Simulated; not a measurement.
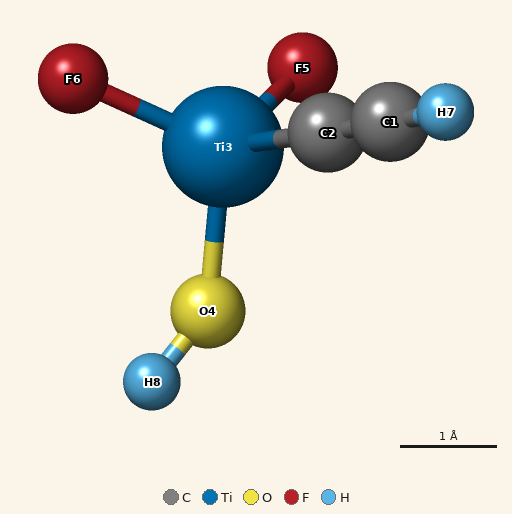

Fig. 1: The structure (ball-and-stick view, seen at a tilt; atoms are numbered from 1 in the order of the input). Sticks mark near contacts.

## Run report: C2H2F2OTi (charge +1), single-point calculation

The run: single-point calculation of C2H2F2OTi, charge +1, multiplicity 2. Method and program: ROHF, mp2/x2c-TZVPPall.

The geometry comes from this level: PBE0-D4/def2-TZVP.

## Input file
```yaml
crystal:
  periodic: [false, false, false]
  atoms:
    - {symbol: C, position_ang: [1.390819, -1.352770, -1.370988]}
    - {symbol: C, position_ang: [0.781717, -0.555562, -0.688179]}
    - {symbol: Ti, position_ang: [-0.200108, 0.795435, 0.450923]}
    - {symbol: O, position_ang: [-1.850263, 0.211202, 0.648434]}
    - {symbol: F, position_ang: [-0.201130, 2.344168, -0.360342]}
    - {symbol: F, position_ang: [0.613603, 0.882671, 1.994355]}
    - {symbol: H, position_ang: [1.928583, -2.051176, -1.972435]}
    - {symbol: H, position_ang: [-2.370920, -0.331068, 1.242531]}
basis:
  gaussian: {orbitals: x2c-TZVPPall, fitting: {mean_field: def2-universal-jkfit}}
total_charge: 1
magnetization: {spin_polarized: false, initial_magnetization: 1}
hamiltonian: {xc: {name: HF}}
correlation: {method: mp2, electrons: outside_noble_gas}
accuracy: high
```

Machine: 4 threads of Arm Neoverse V2, 23 GiB of memory available, shared host.

Command:
```bash
dft run in.yaml --threads 4 --pin off --events-out ev --progress --plain --max-ram 10444MiB
```

## The program's output
```
Functional definition: HF
  name "HF"
  cite "Fock, Z. Phys. 61, 126 (1930) doi:10.1007/BF01340294"
  parent pbe
  exchange = exact_x
  correlation = 0
681 factors; integrals over basis functions are off by at most 1.7e0 eV
mean field evaluation 1: about -32738.6589 eV, gradient 8.8e1 eV
mean field evaluation 2: about -32723.2468 eV, gradient 1.2e2 eV
mean field evaluation 4: about -32751.2225 eV, gradient 8.4e0 eV
mean field evaluation 8: about -32751.4211 eV, gradient 4.9e-2 eV
mean field evaluation 16: about -32751.4153 eV, gradient 1.2e0 eV
mean field evaluation 32: about -32751.4186 eV, gradient 3.6e-2 eV
mean field evaluation 64: about -32751.4035 eV, gradient 1.2e0 eV
mean field -32751.42142236 eV, -1203.5925375608 hartree, gradient 2.0e-8 eV, S^2 0.750000; 7 other end points of the search recorded, 0 dependent functions left out
mean field evaluation 96: about -32751.4192 eV, gradient 8.3e-1 eV
mean field evaluation 128: about -32748.0370 eV, gradient 8.7e0 eV
14 core orbitals not correlated: weight in the atoms' cores, before any rotation towards them, 0.974 or more for the frozen orbitals, at most 0.022 for the correlated occupied ones
reference -32751.42142236 eV, -1203.5925375608 hartree; 17, 16 occupied and 216, 217 virtual orbitals, 681 factors
second order -31.19764806 eV of doubles, -0.04960857 eV of singles
Total energy: -32782.66867899 eV, -1204.7408530619 hartree
Relativity: scalar
```

## Key numbers

| quantity | value |
| --- | --- |
| outcome | converged |
| total energy | −32782.6687 eV |
| mean-field energy | −32751.4214 eV |
| ⟨S²⟩ | 0.750 |
| SCF solution under orbital rotations | stable |
| wall time | 59 s (CPU time 3.7 min) |
| peak memory | 0.69 GiB |
